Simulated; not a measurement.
# Nb_Al in AlN (P6_3mc), charge −1, part 2 of 2

How does the lattice of AlN (P6_3mc) respond to Nb_Al at charge −1, and which states lie at the filling edge? The model is a cell of 72 host atoms with 1 Al taken out and 1 Nb put in.

Plane-wave PAW DFT, r2SCAN; relaxation and single points of a defect supercell at fixed charge in a uniform background.

So far: The starting structure; Relaxation, r2SCAN.

### 2. Relaxation, r2SCAN (continued)

Level of this step: plane-wave PAW DFT, r2SCAN; relaxation of all atoms of a defect supercell at fixed charge in a uniform background; PAW set soft_1.

The steps of the relaxation:

```
step  energy less that of the first step (eV)  largest force component (eV/Å)
   1                                   0.0000                          6.1598
   2                                  -3.9312                          2.1883
   3                                  -4.8230                          1.0997
   4                                  -5.0308                          0.2673
   5                                  -4.9889                          0.4659
   6                                  -5.0548                          0.0385
   7                                  -5.0555                          0.0207
   8                                  -5.0556                          0.0095
```

Relaxation step 5 was tried and not accepted.

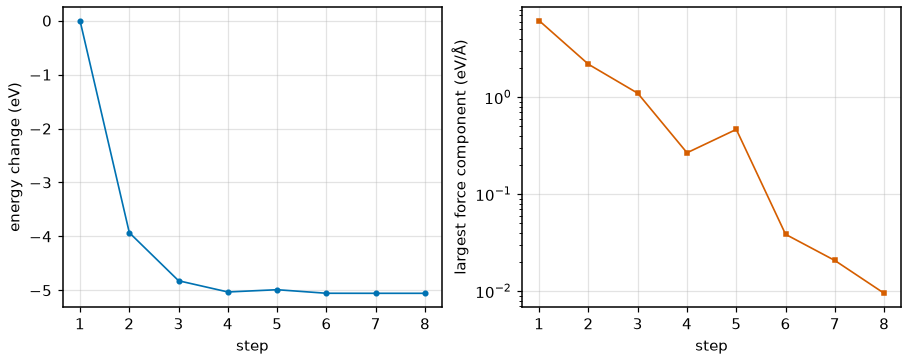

Energy and largest force along the relaxation.

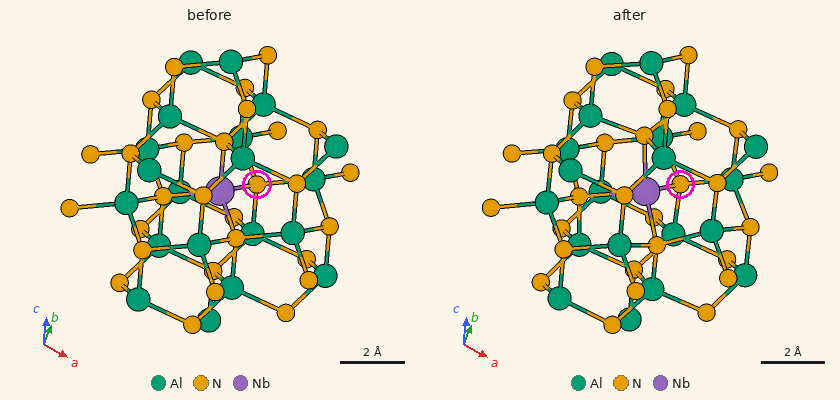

Before and after: the atoms that start within 5 Å of the centre. N43, which moves most, is ringed if it is among them.

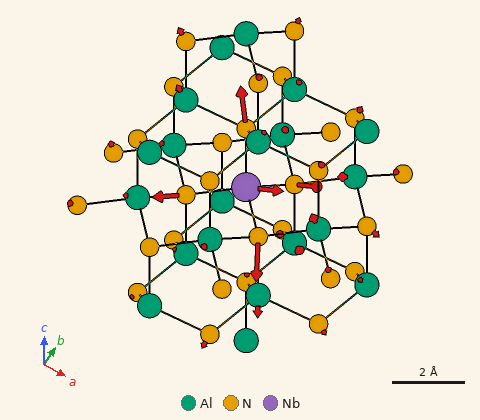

Displacements in the relaxation from the typed sites near the centre, exaggerated, the mean shift taken out; the longest in the cell stands for 0.27 Å.

The atoms that moved most (Å, from the sites as typed, ahead of the random displacement, the mean shift of all atoms taken out):

```
atom      dx      dy      dz  length
 N43  -0.055   0.234  -0.129   0.273
 N35   0.169  -0.160  -0.130   0.266
 N40  -0.025  -0.016   0.244   0.245
 N11  -0.146  -0.086  -0.045   0.175
Nb34   0.138   0.087   0.007   0.163
Al33   0.032  -0.031  -0.064   0.078
Al41  -0.011   0.043  -0.064   0.078
Al58  -0.066   0.027   0.020   0.074
```

The largest force component ends at 0.0095 eV/Å, within the tolerance of 0.02 eV/Å. The energy fell by 5.06 eV, counted from the randomly displaced start.

Neighbours of Nb34 at the end:

```
atom  distance (Å)
 N43         2.080
 N35         2.084
 N40         2.145
 N11         2.221
Al66         2.898
Al58         2.903
Al45         3.039
Al37         3.044
 N36         3.064
```

### 3. Single point on the relaxed structure

The relaxed structure is kept and the sampling changed to a 2×2×2 shifted mesh. This run also reports how far each state near the gap is spread, and the spin density at the nuclei.

The sampling is now a 2×2×2 shifted mesh.

Contents of qm1_M3.point/input.yaml:

```yaml
crystal:
  checkpoint: "../qm1_M3.relax.run"
  host: checkpoint
total_charge: -1
basis:
  ecutwfc: 500
  xc_grid: 2
hamiltonian:
  xc: r2scan
  pseudopotentials: { kind: paw, paw: { folder: soft_1 } }
kpoints:
  mp_grid: { grid: [2, 2, 2], shift: [0.5, 0.5, 0.5] }
magnetization:
  spin_polarized: true
  initial_magnetization: 3
  spin_locking: { lock_magnetization: hard }
scf:
  occupations: { method: fermi_dirac, width: 0.01 }
  max_iter: 60
output:
  forces: true
  eigenvalues: true
  charged_corrections:
    epsilon: [4.49, 4.49, 4.72]
    static_epsilon: [8.15, 8.15, 9.65]
    defect_position: [0.444444, 0.555556, 0.499602]
  eigenstates: { localisation: true }
  populations: true
  efg: {}
checkpoint:
  read: "../qm1_M3.relax.run"
  write: "../qm1_M3.point.run"
  compress: false
  write_wavefunctions: false
  write_every: 100000
```

Run with:

```bash
dft run input.yaml --threads 4 --pin off --max-ram 15073MiB --backend cpu --events-out ev --progress --plain --runs-dir out
```

Numbers of over 12 decimals in the logs are rounded to 6 here.

The log of the run:

```text
[...]
crystal.checkpoint: the structure is that of <dir>, a `relax` run, at its step 8: its result, under r2scan at a charge of -1 e; 72 atoms read, 1 with a starting moment; crystal.structure_sha256 for this input is
Nb: output.efg is read without spin–orbit coupling, which moves field gradients at and beside such atoms by some per cent and up to a factor of two; PAW files take it under magnetization.noncollinear and magnetization.spin_orbit
[...]
Crystal: 72 atoms, lattice volume = 748.907 Å³
Basis set: ecut = 500 eV, 18913 PW (Γ), exchange–correlation on 144×144×150 points (8 copies of the dense FFT grid, shifted against one another)
Bands: 223, of which v1, the nominal top of the filled ones, is band 150 counted from 1 (149 counted from 0)
Symmetry: 1 space group operations
[...]
k-points: 4 of 8 (time reversal used)
[...]
Stability of the state it starts from, as read at its close in the collinear treatment: not read, because the mixer in use, unlike msr1, does not test its closes by its own steps (another_mixer); its run was given moments
Starting moments: Σ|m| = 3 μB on 1 of 72 sites; this step starts from the density that it was given
[...]
SCF iter   9: F=-37433.016977 eV  HF=-37433.016977 eV  |F-HF|=6.54e-9  |Δ(HF+E_count)|=   8.02e-8  Δρ=1.60e-6 (↑1.49e-6 ↓1.60e-6)  dr2=3.32e-8  dr2_τ=4.37e-10  dr2_m=1.05e-9  M=3.000 μB ∫|m|=3.133 μB  ethr=3.34e-11  ⟨swp⟩=7.0  Hψ=6797  notcnv=0
SCF 1 converged in 9 iterations: F = -37433.016977 eV  dr2 = 3.32e-8
[...]
this state was not tested for a lower state beside it, because the mixer in use, unlike msr1, does not test its closes by its own steps (another_mixer; see scf.mixing.algorithm and scf.lower_state_search)
SCF converged after 9 iterations
Magnetization: 3.0000 μB (151.0000 up, 148.0000 down)
Absolute magnetization: 3.1379 μB (∫|ρ↑−ρ↓|, with the PAW one-centre terms)
[...]
Per-site moments (μB) at R_I (Å): [(4.4300722163437685e-5, 0.775551), (0.00233126, 0.759468), (0.00059183, 0.777010), [... 69 left out ...]
Free energy (F): -37433.016977 eV
[...]
Internal energy: -37433.016977 eV  (E = F + TS)
E sigma→0 (E₀):  -37433.016977 eV
Fermi energy:    11.407130 (↑ 11.407130, ↓ 9.708459) eV
[...]
--- Forces (eV/Å), atoms counted from 1 ---
  atom   1  Al     0.02504901    -0.01727082    -0.02435437
  atom   2  Al    -0.00513966     0.00000429     0.00265689
  [... 6 atoms left out ...]
  atom   9  Al     0.02413737    -0.01403203    -0.01597346
  [... 1 atom left out ...]
  atom  11  N     -0.00717713     0.01920037    -0.00318499
  [... 22 atoms left out ...]
  atom  34  Nb     0.07818305    -0.01535400     0.00932494
  atom  35  N     -0.02823622     0.00970553     0.05303462
  atom  36  N     -0.04285483     0.02605876     0.02371096
  atom  37  Al     0.05350179    -0.01812077    -0.00539307
  [... 2 atoms left out ...]
  atom  40  N     -0.04098270     0.01449900    -0.03008757
  [... 2 atoms left out ...]
  atom  43  N      0.00659386    -0.03794351     0.00174671
  [... 14 atoms left out ...]
  atom  58  Al    -0.01699134     0.02634500    -0.01178148
  [... 7 atoms left out ...]
  atom  66  Al    -0.00125582    -0.02003058    -0.00258753
  [... 6 atoms left out ...]
  max |Σ_I F_I| component: 1.32e-2 eV/Å
--- PAW observables at the nuclei: V_zz in 10²¹ V/m², potentials from the cell's mean, atoms counted from 1 ---
  [... 16 lines on atoms farther from the defect left out ...]
  atom   9  Al V_zz =    -0.549164   η = 0.8339   by run symmetry: allowed
            electrostatic potential = -1231.221909 V   contact ρ = 10108.243114 e/Å³   contact ρ_s (e/Å³): all electrons +0.113941, valence +0.113158
  [... 2 lines on atoms farther from the defect left out ...]
  atom  11  N  V_zz =    -0.791250   η = 0.3408   by run symmetry: allowed
[...]
atom  34  Nb V_zz =   -11.785564   η = 0.3215   by run symmetry: allowed
[...]
atom  35  N  V_zz =    +0.787960   η = 0.9644   by run symmetry: allowed
[...]
atom  36  N  V_zz =    +0.584878   η = 0.2691   by run symmetry: allowed
[...]
atom  37  Al V_zz =    -1.174733   η = 0.4824   by run symmetry: allowed
[...]
atom  40  N  V_zz =    +0.470282   η = 0.6148   by run symmetry: allowed
[...]
atom  43  N  V_zz =    +0.809746   η = 0.9505   by run symmetry: allowed
[...]
atom  58  Al V_zz =    -1.047896   η = 0.6982   by run symmetry: allowed
[...]
atom  66  Al V_zz =    -1.061343   η = 0.6887   by run symmetry: allowed
[...]
F Makov-Payne    = n/a  (the rows are of the electrons' constant alone; dft place-levels tells what screens the charge)
[...]
--- Band table (eV; the first three rows and the last of 8) ---
[...]
[... further k-points left out ...]
--- Löwdin populations: 72 sites ---
  site symbol       q [e]    m [muB]
     0     Al      1.8691     0.0002
     1     Al      1.8922     0.0133
  [... 6 atoms left out ...]
     8     Al      1.8867     0.0070
  [... 1 atom left out ...]
    10      N      6.0534     0.0862
  [... 22 atoms left out ...]
    33     Nb     12.2304     2.1169
    34      N      5.9822     0.0502
    35      N      6.0584    -0.0015
    36     Al      1.8913     0.0230
  [... 2 atoms left out ...]
    39      N      5.9959     0.0287
  [... 2 atoms left out ...]
    42      N      5.9814     0.0504
  [... 14 atoms left out ...]
    57     Al      1.9484     0.1104
  [... 7 atoms left out ...]
    65     Al      1.9492     0.1118
  [... 6 atoms left out ...]
  spilling = 0.008488 (of n_electrons = 299.000000)
```

Run time: 73 s. Hardware: 4 threads of Intel Xeon 6975P-C (Granite Rapids), shared host; peak memory 4.8 GiB; 4.6 min of CPU time.

Under r2SCAN at a 2×2×2 shifted mesh the largest force component on this structure is 0.08 eV/Å.

From eigenstates.tsv, first k-point; energies on the run's zero. The participation number counts the atoms that a state is spread over, of 72; bands count from 0.

```
spin  band  energy (eV)  occupation  participation  largest share on  share
down   142        6.744        1.00           43.1               N11   0.05
down   143        6.763        1.00           34.2               N11   0.09
down   144        6.819        1.00           36.7               N43   0.06
down   145        6.908        1.00           33.5               N11   0.08
down   146        7.037        1.00           19.8               N11   0.12
down   147        7.077        1.00           11.9               N35   0.17
down   148       12.369        0.00            7.1              Nb34   0.35
down   149       12.544        0.00            6.5              Nb34   0.37
down   150       12.747        0.00            4.4              Nb34   0.46
down   151       12.824        0.00            6.2              Nb34   0.38
down   152       12.847        0.00            7.5              Nb34   0.34
  up   145        6.869        1.00           35.3               N51   0.06
  up   146        6.961        1.00           20.6               N35   0.12
  up   147        6.999        1.00           17.9               N43   0.15
  up   148       10.561        1.00            2.7              Nb34   0.60
  up   149       10.664        1.00            2.7              Nb34   0.60
  up   150       10.811        1.00            5.7              Nb34   0.38
  up   151       11.985        0.00            5.0              Nb34   0.42
  up   152       12.411        0.00            6.2              Nb34   0.38
  up   153       13.143        0.00           64.1               N48   0.03
  up   154       13.222        0.00           61.6              Al46   0.03
  up   155       13.257        0.00           65.2              Al38   0.03
```

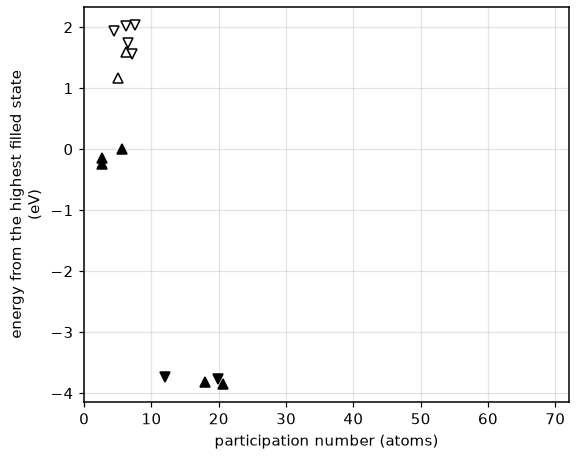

States next to the filling edge at the first k-point: energy against spread. Filled marks are occupied, open marks empty; triangles up and down are the spins.

Under r2SCAN at the first k-point of a 2×2×2 shifted mesh, the highest filled state is spin up, spread over 6 of 72 atoms, and the lowest empty one, 1.17 eV above it, is spin up, spread over 5 of 72 atoms.

Valence electrons by atom (Löwdin), nearest atoms first, with the excess over far atoms of the same element, which can also hold differences between inequivalent host sites (the log counts sites from 0):

```
atom  distance from the centre (Å)  electrons  excess
Nb34                          0.17     12.230       -
 N11                          2.06      6.053  -0.024
 N35                          2.14      5.982  -0.095
 N40                          2.15      5.996  -0.082
 N43                          2.15      5.981  -0.096
Al58                          3.04      1.948   0.078
Al66                          3.05      1.949   0.079
 N36                          3.05      6.058  -0.019
```

The largest moments in the atoms' spheres: Nb34 0.98, N11 0.05, N43 0.05, N35 0.05, N67 0.04, N40 0.03 μB.

Isotropic hyperfine couplings from the contact spin densities (Fermi contact term with core polarisation, no dipolar part), the largest:

```
atom  isotope  distance from the centre (Å)  contact spin density (e/Å³)  A (MHz)
Nb34     93Nb                          0.17                        -1.60    -86.8
Al26     27Al                          3.14                        0.212     12.2
Al42     27Al                          3.15                        0.210     12.1
Al33     27Al                          3.14                        0.179     10.3
Al41     27Al                          3.15                        0.176     10.1
Al13     27Al                          3.12                        0.170      9.8
 N67      14N                          3.68                        0.547      8.7
Al53     27Al                          5.35                        0.145      8.3
Al61     27Al                          5.36                        0.141      8.1
Al18     27Al                          5.38                        0.121      7.0
```

From the caveats of place-levels on the r2SCAN run of this state at a 2×2×2 shifted mesh, each cut to its opening words:

- charge −1 (3 μB): its displacements don't fall off away from the defect: farther atoms stand 0.016 Å off the host's places
- charge −1 (3 μB): flagged: stability check not made

### 4. What came out

| Quantity | Value |
| --- | --- |
| charge | −1 |
| total moment | 3.00 μB, locked in the input |
| energy gained in the first finished relaxation of this state as set up | 5.06 eV, from the randomly displaced start |
| largest displacement from the ideal sites | 0.27 Å |
| neighbours of Nb34 | N 2.08, N 2.08, N 2.15, N 2.22, Al 2.90, Al 2.90 Å |
| correction by place-levels, image charge and alignment (r2SCAN) | -0.06 eV |
| move of Nb34 off its site | 0.16 Å |
| highest filled state at the first k-point | spin up, spread over 6 of 72 atoms |
| lowest empty state at the first k-point | 1.17 eV above it, spin up, spread over 5 of 72 atoms |
| largest contact hyperfine coupling | -87 MHz (93Nb, Nb34) |

What this shows: At charge −1 the cell relaxes by 5.06 eV from its start (a figure that depends in part on that start) in its first finished relaxation; after the last one (r2SCAN) atoms stand up to 0.27 Å from the ideal sites; at the first k-point the highest filled state is spread over 6 of 72 atoms and the lowest empty one lies 1.17 eV above it. place-levels (r2SCAN) holds charge −1 at 3 μB (lowest) and 1 μB (0.20 eV over the lowest), and puts (0/−1) at 4.56 eV above the valence top, with a gap of 4.88 eV. The energy fell by 5.056 eV from the randomly displaced start; against the sites as typed, N43 ends farthest off, by 0.27 Å, once the mean shift is taken out. Against a neutral run at the same places, place-levels reads the difference in charge as narrow (1.23 Å where it is widest against the cell, wide from 1.40 Å); the carrier so read can be that of either run. What this leaves open: r2SCAN makes the gap too small and tends to spread out bound carriers.

[Logs are printed without paths, hosts, clocks, repeated set-up lines and the standing remarks that a program may print on its own settings, such as how far it seeks lower states.]

[Hosts, paths, dates, database ids (printed as entryN), source tags and the programs' standing remarks are cut or masked in the printed files.]

[A defect's name tells the site on which it was built; relaxed atoms can leave that site.]

[For some hosts the program warned that the k-mesh of the response run may be too coarse for force constants and the static dielectric constant; such warnings are not shown here.]
